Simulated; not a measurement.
C3H10Si2: molecular dynamics (part 1 of 2)

C3H10Si2, computed with RKS PBE/6-31G*.

The geometry comes from this level: PBE0-D4/def2-TZVP.

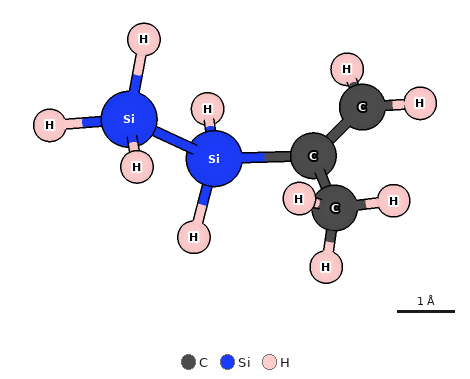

*The input geometry (ball-and-stick view, seen at a tilt).*

Input
```yaml
crystal:
  periodic: [false, false, false]
  atoms:
    - {symbol: C, position_ang: [-0.649967, 1.359255, 1.574649]}
    - {symbol: C, position_ang: [-0.715218, 0.472224, 0.582948]}
    - {symbol: C, position_ang: [-1.652004, 0.642805, -0.575065]}
    - {symbol: Si, position_ang: [0.409248, -1.024379, 0.604951]}
    - {symbol: Si, position_ang: [1.942360, -0.935765, -1.165161]}
    - {symbol: H, position_ang: [-1.277470, 2.248588, 1.582717]}
    - {symbol: H, position_ang: [0.024920, 1.236790, 2.415370]}
    - {symbol: H, position_ang: [-2.247558, 1.553737, -0.477172]}
    - {symbol: H, position_ang: [-2.336681, -0.207424, -0.655182]}
    - {symbol: H, position_ang: [-1.107111, 0.691769, -1.523341]}
    - {symbol: H, position_ang: [-0.396035, -2.271385, 0.455472]}
    - {symbol: H, position_ang: [1.139426, -1.078424, 1.901055]}
    - {symbol: H, position_ang: [2.827337, 0.252947, -1.027557]}
    - {symbol: H, position_ang: [1.225614, -0.833174, -2.466970]}
    - {symbol: H, position_ang: [2.791238, -2.158162, -1.197415]}
basis:
  gaussian: {orbitals: "6-31G*"}
hamiltonian: {xc: {name: PBE}}
md: {timestep: 1 fs, n_steps: 20, ensemble: nvt_langevin, temperature: 300, initial_velocities: maxwell_boltzmann, friction: 0.01, seed: 249}
```

Machine: 4 threads of Arm Neoverse V2, 23 GiB of memory available, shared host.

Launched with:
```bash
dft run in.yaml --threads 4 --pin off --events-out ev --progress --plain --max-ram 10444MiB
```

Output
```
Functional definition: PBE
  name "PBE"
  cite "Perdew, Burke & Ernzerhof, Phys. Rev. Lett. 77, 3865 (1996) doi:10.1103/PhysRevLett.77.3865"
  parent pbe
  parameter kappa = 0.804
  parameter beta = 0.06672455060314922
  exchange = pbe_x(kappa = kappa, mu = beta*pi^2/3)
  correlation = pbe_c(beta = beta)
1353 factors; their error is unknown
mean field evaluation 1: about -19006.4319 eV, gradient 5.6e1 eV
mean field evaluation 2: about -18994.4158 eV, gradient 8.5e1 eV
mean field evaluation 4: about -19014.5097 eV, gradient 7.4e0 eV
mean field evaluation 8: about -19014.6434 eV, gradient 1.5e-1 eV
mean field evaluation 16: about -19014.5238 eV, gradient 3.0e-4 eV
mean field -19014.52384158 eV, -698.7708626709 hartree, gradient 2.5e-5 eV, S^2 0.000000; 0 other end points of the search recorded, 0 dependent functions left out
the calculation of the forces begins
reference -19014.52388064 eV, -698.7708641062 hartree; 28, 28 occupied and 75, 75 virtual orbitals, 1353 factors
md step     0: t =     0.00 fs  T =   280.0 K  F+E_penalty+E_count = -19014.52384158 eV  E_kin = 0.542892 eV  (29 SCF iters)
these checks for a lower state are left out or cut short: starts, cluster_reference, orbital_swaps, neighbouring_geometries, increment
1353 factors; their error is unknown
mean field -19014.50183884 eV, -698.7700540852 hartree, gradient 9.0e-6 eV, S^2 0.000000; 0 other end points of the search recorded, 0 dependent functions left out
[... from here on the field's lines of each further geometry are left out, up to the last ...]
md step     1: t =     1.00 fs  T =   265.4 K  F+E_penalty+E_count = -19014.50183884 eV  E_kin = 0.514590 eV  (32 SCF iters)
md step     2: t =     2.00 fs  T =   243.0 K  F+E_penalty+E_count = -19014.41690533 eV  E_kin = 0.471201 eV  (32 SCF iters)
md step     3: t =     3.00 fs  T =   209.3 K  F+E_penalty+E_count = -19014.31749953 eV  E_kin = 0.405783 eV  (32 SCF iters)
md step     4: t =     4.00 fs  T =   180.0 K  F+E_penalty+E_count = -19014.24932226 eV  E_kin = 0.349008 eV  (32 SCF iters)
md step     5: t =     5.00 fs  T =   184.1 K  F+E_penalty+E_count = -19014.22597028 eV  E_kin = 0.356935 eV  (32 SCF iters)
md step     6: t =     6.00 fs  T =   191.2 K  F+E_penalty+E_count = -19014.22229280 eV  E_kin = 0.370682 eV  (31 SCF iters)
md step     7: t =     7.00 fs  T =   179.9 K  F+E_penalty+E_count = -19014.20242561 eV  E_kin = 0.348756 eV  (32 SCF iters)
md step     8: t =     8.00 fs  T =   162.9 K  F+E_penalty+E_count = -19014.16591544 eV  E_kin = 0.315825 eV  (32 SCF iters)
md step     9: t =     9.00 fs  T =   164.9 K  F+E_penalty+E_count = -19014.14274273 eV  E_kin = 0.319782 eV  (33 SCF iters)
md step    10: t =    10.00 fs  T =   167.0 K  F+E_penalty+E_count = -19014.14587954 eV  E_kin = 0.323808 eV  (32 SCF iters)
md step    11: t =    11.00 fs  T =   162.1 K  F+E_penalty+E_count = -19014.15103384 eV  E_kin = 0.314378 eV  (32 SCF iters)
md step    12: t =    12.00 fs  T =   168.9 K  F+E_penalty+E_count = -19014.14790208 eV  E_kin = 0.327416 eV  (32 SCF iters)
md step    13: t =    13.00 fs  T =   172.6 K  F+E_penalty+E_count = -19014.14428315 eV  E_kin = 0.334636 eV  (32 SCF iters)
md step    14: t =    14.00 fs  T =   173.6 K  F+E_penalty+E_count = -19014.15997874 eV  E_kin = 0.336589 eV  (32 SCF iters)
md step    15: t =    15.00 fs  T =   192.2 K  F+E_penalty+E_count = -19014.19923546 eV  E_kin = 0.372743 eV  (32 SCF iters)
md step    16: t =    16.00 fs  T =   195.3 K  F+E_penalty+E_count = -19014.23290553 eV  E_kin = 0.378733 eV  (32 SCF iters)
md step    17: t =    17.00 fs  T =   195.2 K  F+E_penalty+E_count = -19014.24034789 eV  E_kin = 0.378398 eV  (32 SCF iters)
md step    18: t =    18.00 fs  T =   179.5 K  F+E_penalty+E_count = -19014.22658557 eV  E_kin = 0.347993 eV  (30 SCF iters)
md step    19: t =    19.00 fs  T =   161.9 K  F+E_penalty+E_count = -19014.21477056 eV  E_kin = 0.313937 eV  (32 SCF iters)
the calculation of the forces begins
reference -19014.23837732 eV, -698.7603720527 hartree; 28, 28 occupied and 75, 75 virtual orbitals, 1353 factors
1353 factors; their error is unknown
mean field evaluation 192: about -19014.2381 eV, gradient 3.1e-1 eV
mean field -19014.23833831 eV, -698.7603706193 hartree, gradient 2.2e-5 eV, S^2 0.000000; 1 other end points of the search recorded, 0 dependent functions left out
the calculation of the forces begins
reference -19014.23837732 eV, -698.7603720527 hartree; 28, 28 occupied and 75, 75 virtual orbitals, 1353 factors
md step    20: t =    20.00 fs  T =   177.1 K  F+E_penalty+E_count = -19014.23833831 eV  E_kin = 0.343336 eV  (30 SCF iters)
```

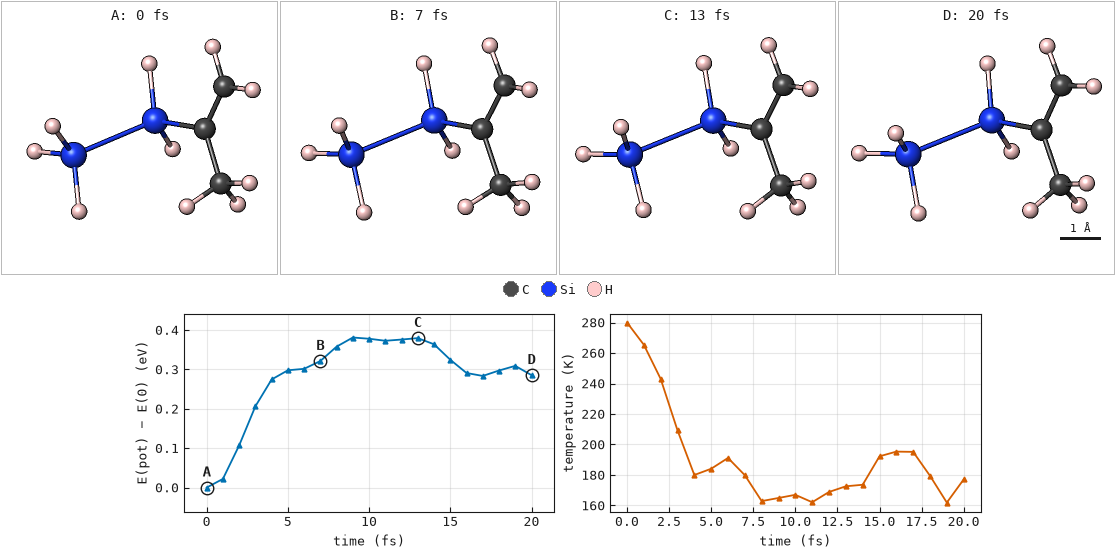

*Frames of the molecular dynamics (ball-and-stick, seen at a tilt) above the curves, on which the letters mark them.*

The trajectory kept here has 21 frames over 20 fs. The temperature starts at 280 K, ranges from 162 to 280 K and averages 177 K over the second half. The potential energy ends 0.286 eV above its first value. After an unweighted best fit of the last frame on the first, the root-mean-square displacement is 0.15 Å, and H15 has moved furthest (0.36 Å).

```
Total energy: -19014.23837732 eV, -698.7603720527 hartree
Atom 0 at    -0.682057     1.290763     1.648109 Å, force    -0.213956     0.037466    -0.501300 eV/Å
Atom 1 at    -0.735144     0.493635     0.555915 Å, force     0.153192    -0.236277    -0.080611 eV/Å
Atom 2 at    -1.721214     0.697607    -0.590040 Å, force    -0.636245    -0.709487     1.124435 eV/Å
Atom 3 at     0.399782    -1.031916     0.584996 Å, force    -0.571691    -1.153592    -0.709854 eV/Å
Atom 4 at     2.012428    -0.941913    -1.155064 Å, force    -1.144193     0.294307    -0.877573 eV/Å
Atom 5 at    -1.375590     2.120466     1.785225 Å, force    -0.192733     0.325005    -0.096854 eV/Å
Atom 6 at     0.049870     1.183451     2.441991 Å, force     0.204281    -0.269825     0.266413 eV/Å
Atom 7 at    -2.244832     1.648727    -0.478718 Å, force    -0.634952     0.168601     0.439147 eV/Å
Atom 8 at    -2.442701    -0.179456    -0.667393 Å, force     0.503094     0.886359     0.058181 eV/Å
Atom 9 at    -1.272495     0.828629    -1.552162 Å, force     0.937155    -0.347953    -1.044003 eV/Å
Atom 10 at    -0.489608    -2.340457     0.359655 Å, force     0.687634     1.012861     0.215590 eV/Å
Atom 11 at     1.073301    -1.149601     1.901711 Å, force     0.066775     0.021559     0.334279 eV/Å
Atom 12 at     2.629471     0.397977    -1.098553 Å, force     0.323456     0.435332     0.088983 eV/Å
Atom 13 at     1.169509    -0.891674    -2.455988 Å, force     0.343642    -0.063132     0.512472 eV/Å
Atom 14 at     3.089803    -1.916377    -1.446734 Å, force     0.174541    -0.401227     0.270696 eV/Å
Dipole moment:    -0.145498     0.148657     0.096614 e Å
```

Trajectory as extended XYZ (Å, eV, eV/Å), 21 frames, from step=0 to step=20
```
15
Properties=species:S:1:pos:R:3:forces:R:3 step=0 time_fs=0.0 energy=-19014.52384 temperature=280.0
C    -0.6500    1.3593    1.5746    0.0497   0.3972   0.4915
C    -0.7152    0.4722    0.5829   -0.0105  -0.4647  -0.4378
C    -1.6520    0.6428   -0.5751    0.0247  -0.0169   0.0244
Si    0.4092   -1.0244    0.6050    0.1260  -0.0233  -0.1572
Si    1.9424   -0.9358   -1.1652   -0.1060  -0.0472   0.1610
H    -1.2775    2.2486    1.5827   -0.2085   0.3235   0.0347
H     0.0249    1.2368    2.4154    0.2180   0.0115   0.3200
H    -2.2476    1.5537   -0.4772   -0.2231   0.3143   0.0079
H    -2.3367   -0.2074   -0.6552   -0.2521  -0.2760  -0.0553
H    -1.1071    0.6918   -1.5233    0.1525   0.0246  -0.3479
H    -0.3960   -2.2714    0.4555   -0.1256  -0.2324  -0.0008
H     1.1394   -1.0784    1.9011    0.1218  -0.0279   0.2269
H     2.8273    0.2529   -1.0276    0.1637   0.1919  -0.0028
H     1.2256   -0.8332   -2.4670   -0.0939   0.0205  -0.2314
H     2.7912   -2.1582   -1.1974    0.1634  -0.1954  -0.0334
15
Properties=species:S:1:pos:R:3:forces:R:3 step=1 time_fs=1.0 energy=-19014.50184 temperature=265.4
C    -0.6552    1.3535    1.5819   -0.0985   0.8101   0.3484
C    -0.7094    0.4709    0.5808   -0.3488  -0.2353  -0.3369
C    -1.6565    0.6453   -0.5776    0.4784   0.6475  -0.3244
Si    0.4086   -1.0207    0.6048   -0.1470  -0.5948  -0.5158
Si    1.9472   -0.9381   -1.1644   -0.4780  -0.2339  -0.0381
H    -1.2754    2.2714    1.5770    0.1090  -0.2401   0.0696
H     0.0318    1.2358    2.4179    0.1085   0.0287   0.2507
H    -2.2706    1.5606   -0.4650    0.1996   0.0147  -0.1198
H    -2.3546   -0.1782   -0.6578   -0.3846  -0.6964  -0.0892
H    -1.0830    0.6861   -1.5380   -0.3671   0.0752   0.2609
H    -0.4105   -2.2943    0.4470    0.1330   0.1949   0.0636
H     1.1491   -1.0879    1.8759    0.2285  -0.0195   0.5126
H     2.7946    0.2586   -1.0158    0.3567   0.3873  -0.0108
H     1.2025   -0.8368   -2.4659    0.0494   0.0129  -0.0529
H     2.8009   -2.1582   -1.2117    0.1611  -0.1513  -0.0179
15
Properties=species:S:1:pos:R:3:forces:R:3 step=2 time_fs=2.0 energy=-19014.41690 temperature=243.0
C    -0.6599    1.3486    1.5891   -0.1222   1.0186   0.1460
C    -0.7041    0.4688    0.5778   -0.6511   0.0513  -0.1655
C    -1.6608    0.6481   -0.5810    0.6778   1.0246  -0.5288
Si    0.4082   -1.0172    0.6046   -0.3172  -1.0907  -0.7616
Si    1.9524   -0.9400   -1.1640   -0.8151  -0.3691  -0.2209
H    -1.2711    2.2897    1.5712    0.2970  -0.6370   0.1103
H     0.0398    1.2378    2.4214   -0.0163   0.0314   0.1540
H    -2.2936    1.5671   -0.4524    0.5832  -0.2415  -0.2435
H    -2.3768   -0.1558   -0.6615   -0.3498  -0.8825  -0.0984
H    -1.0648    0.6797   -1.5525   -0.7762   0.1348   0.7080
H    -0.4242   -2.3154    0.4386    0.3453   0.5433   0.1217
H     1.1604   -1.0959    1.8576    0.2807  -0.0112   0.6905
H     2.7635    0.2686   -1.0041    0.4981   0.5268  -0.0264
H     1.1748   -0.8409   -2.4630    0.2059   0.0067   0.1205
H     2.8110   -2.1575   -1.2261    0.1599  -0.1052  -0.0060
15
Properties=species:S:1:pos:R:3:forces:R:3 step=3 time_fs=3.0 energy=-19014.31750 temperature=209.3
C    -0.6650    1.3432    1.5964   -0.0687   1.1442  -0.0534
C    -0.6990    0.4669    0.5741   -0.9338   0.3149   0.0105
C    -1.6653    0.6507   -0.5848    0.6205   1.0395  -0.5588
Si    0.4081   -1.0144    0.6041   -0.3719  -1.4966  -0.8630
Si    1.9579   -0.9416   -1.1637   -1.0492  -0.3584  -0.3693
H    -1.2664    2.3038    1.5669    0.4170  -0.9417   0.1551
H     0.0491    1.2384    2.4237   -0.1517   0.0352   0.0526
H    -2.3129    1.5697   -0.4416    0.8542  -0.3680  -0.3386
H    -2.4032   -0.1410   -0.6666   -0.1246  -0.8316  -0.0753
H    -1.0547    0.6733   -1.5609   -1.0189   0.1954   0.9140
H    -0.4367   -2.3331    0.4329    0.5066   0.8062   0.1650
H     1.1732   -1.1040    1.8470    0.2629   0.0046   0.7361
H     2.7381    0.2849   -0.9924    0.5322   0.5249  -0.0575
H     1.1475   -0.8452   -2.4599    0.3627   0.0016   0.2797
H     2.8230   -2.1544   -1.2395    0.1627  -0.0700   0.0028
15
Properties=species:S:1:pos:R:3:forces:R:3 step=4 time_fs=4.0 energy=-19014.24932 temperature=180.0
C    -0.6705    1.3374    1.6040    0.0750   1.1264  -0.2455
C    -0.6944    0.4661    0.5702   -1.1717   0.5054   0.1831
C    -1.6699    0.6530   -0.5893    0.3840   0.7631  -0.3695
Si    0.4075   -1.0127    0.6037   -0.3027  -1.7821  -0.8309
Si    1.9631   -0.9434   -1.1634   -1.1557  -0.2557  -0.4226
H    -1.2597    2.3101    1.5665    0.4189  -1.0648   0.1878
H     0.0572    1.2377    2.4256   -0.2657   0.0290  -0.0287
H    -2.3246    1.5679   -0.4313    0.9710  -0.3518  -0.4112
H    -2.4299   -0.1342   -0.6728    0.2186  -0.6147  -0.0252
H    -1.0537    0.6672   -1.5593   -1.0697   0.2577   0.8392
H    -0.4451   -2.3451    0.4277    0.5995   0.9664   0.1953
H     1.1872   -1.1133    1.8439    0.1743   0.0294   0.6560
H     2.7175    0.3040   -0.9796    0.4967   0.4243  -0.0996
H     1.1248   -0.8491   -2.4529    0.4732   0.0009   0.3606
H     2.8384   -2.1494   -1.2526    0.1542  -0.0335   0.0110
15
Properties=species:S:1:pos:R:3:forces:R:3 step=5 time_fs=5.0 energy=-19014.22597 temperature=184.1
C    -0.6757    1.3327    1.6119    0.2933   0.8704  -0.5011
C    -0.6913    0.4662    0.5655   -1.3200   0.6566   0.4226
C    -1.6747    0.6557   -0.5940    0.0203   0.2639   0.0327
Si    0.4066   -1.0119    0.6032   -0.1300  -1.9267  -0.7064
Si    1.9679   -0.9451   -1.1633   -1.1593  -0.0821  -0.3943
H    -1.2507    2.3061    1.5675    0.2867  -0.9437   0.2147
H     0.0636    1.2380    2.4277   -0.3444   0.0082  -0.0838
H    -2.3290    1.5612   -0.4207    0.9269  -0.1873  -0.4605
H    -2.4544   -0.1344   -0.6813    0.5936  -0.3143   0.0515
H    -1.0635    0.6610   -1.5484   -0.9080   0.3305   0.4778
H    -0.4468   -2.3480    0.4221    0.6141   1.0062   0.2128
H     1.2012   -1.1235    1.8462    0.0377   0.0619   0.4941
H     2.6999    0.3264   -0.9672    0.4166   0.2427  -0.1509
H     1.1060   -0.8519   -2.4414    0.5356   0.0041   0.3689
H     2.8548   -2.1437   -1.2679    0.1369   0.0097   0.0218
15
Properties=species:S:1:pos:R:3:forces:R:3 step=6 time_fs=6.0 energy=-19014.22229 temperature=191.2
C    -0.6802    1.3288    1.6203    0.5763   0.3725  -0.8041
C    -0.6893    0.4665    0.5611   -1.4046   0.7882   0.6742
C    -1.6804    0.6585   -0.5986   -0.3456  -0.3246   0.6073
Si    0.4054   -1.0120    0.6019    0.1345  -1.9072  -0.5027
Si    1.9723   -0.9465   -1.1630   -1.0726   0.1378  -0.3181
H    -1.2418    2.2914    1.5689    0.0277  -0.5666   0.2361
H     0.0687    1.2402    2.4299   -0.3862  -0.0241  -0.1113
H    -2.3275    1.5518   -0.4120    0.7474   0.0859  -0.4702
H    -2.4739   -0.1395   -0.6919    0.9022  -0.0225   0.1422
H    -1.0819    0.6567   -1.5329   -0.5668   0.3970  -0.1012
H    -0.4436   -2.3370    0.4187    0.5449   0.8972   0.2097
H     1.2160   -1.1309    1.8517   -0.1259   0.0945   0.2837
H     2.6853    0.3521   -0.9551    0.3039  -0.0073  -0.2095
H     1.0918   -0.8543   -2.4274    0.5583   0.0115   0.3264
H     2.8716   -2.1380   -1.2849    0.1066   0.0677   0.0375
15
Properties=species:S:1:pos:R:3:forces:R:3 step=7 time_fs=7.0 energy=-19014.20243 temperature=179.9
C    -0.6835    1.3255    1.6282    0.8682  -0.2360  -1.1076
C    -0.6876    0.4668    0.5579   -1.4663   0.8924   0.8609
C    -1.6869    0.6610   -0.6025   -0.5527  -0.8940   1.1855
Si    0.4038   -1.0123    0.6000    0.4864  -1.7405  -0.2587
Si    1.9763   -0.9478   -1.1627   -0.9404   0.3079  -0.2118
H    -1.2339    2.2719    1.5716   -0.2996  -0.0464   0.2454
H     0.0722    1.2421    2.4308   -0.3781  -0.0577  -0.0913
H    -2.3190    1.5441   -0.4046    0.4567   0.4085  -0.4416
H    -2.4860   -0.1478   -0.7047    1.0912   0.2254   0.2367
H    -1.1030    0.6572   -1.5199   -0.1694   0.4419  -0.7034
H    -0.4359   -2.3140    0.4165    0.3900   0.6427   0.1900
H     1.2306   -1.1339    1.8593   -0.2948   0.1193   0.0601
H     2.6698    0.3771   -0.9437    0.2132  -0.2380  -0.2634
H     1.0822   -0.8571   -2.4118    0.5446   0.0194   0.2412
H     2.8899   -2.1337   -1.3009    0.0509   0.1549   0.0581
```

Cost: the run behind this (15 atoms in its input) took 30 s of wall time on 4 threads of Arm Neoverse V2. The machine was shared with other jobs. The program was a development build.
